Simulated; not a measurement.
# Charge states of V_H(2) in BaH₂

An H vacancy (V_H(2)) in BaH₂ (Pnma), in a supercell of 96 atoms. The total energies were computed with r²SCAN, at geometries from PBEsol. The number in brackets tells inequivalent sites apart, in the order of the run's input. Zero on the horizontal axis is the valence edge.

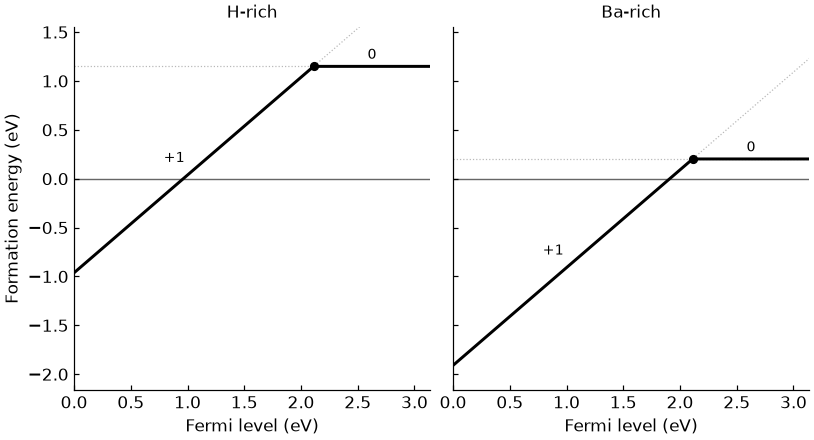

From the valence edge to the conduction edge the lowest charge state goes +1 → 0. The transition level is ε(+1/0) = 2.11 eV, counted from the valence edge. Going from H-rich to Ba-rich conditions lowers all formation energies by 0.95 eV and leaves the transition levels where they are. Dotted lines continue the other charge states. Under H-rich and Ba-rich conditions the energy falls below zero for some positions of the Fermi level, where the crystal would take up the defect by itself. Each limit is set by that element alone; where another compound of these elements is stable, the true range is narrower. Charge states from +1 to −1 were run. In charge state −1 carriers would sit in a band of the host, so it is left out. Charged states carry corrections for the periodic images and the potential's zero, of up to 0.16 eV. The gap is 3.14 eV in r²SCAN, as a rule still less than the measured one.

Measured cost of this study's runs, whether or not they are used above, all on 4 threads of Arm Neoverse V2, shared host:

| run | level | formula | atoms | charge | k-mesh | cutoff | wall time |
| --- | --- | --- | --- | --- | --- | --- | --- |
| SCF | r2SCAN | Ba32H63 | 95 | -1 | 1×1×1 | 500 eV | 51 s |
| SCF | r2SCAN, spin-polarised | Ba32H63 | 95 | 0 | 1×1×1 | 500 eV | 2.4 min |
| SCF | r2SCAN | Ba32H63 | 95 | +1 | 1×1×1 | 500 eV | 48 s |
| SCF | r2SCAN, spin-polarised | Ba32H63 | 95 | -1 | 1×1×1 | 500 eV | 2.4 min |
| SCF | r2SCAN | BaH2 | 24 | 0 | 2×1×2 | 500 eV | 6.4 s |
| SCF and bands | r2SCAN | BaH2 | 12 | 0 | 4×7×4 | 500 eV | 79 s |
| place-levels (post-processing) | r2SCAN | Ba32H63 | 95 | 0 | – | – | 0.26 s |

Each time is that of one step. Some steps read the files of earlier runs, which need not all be listed here.
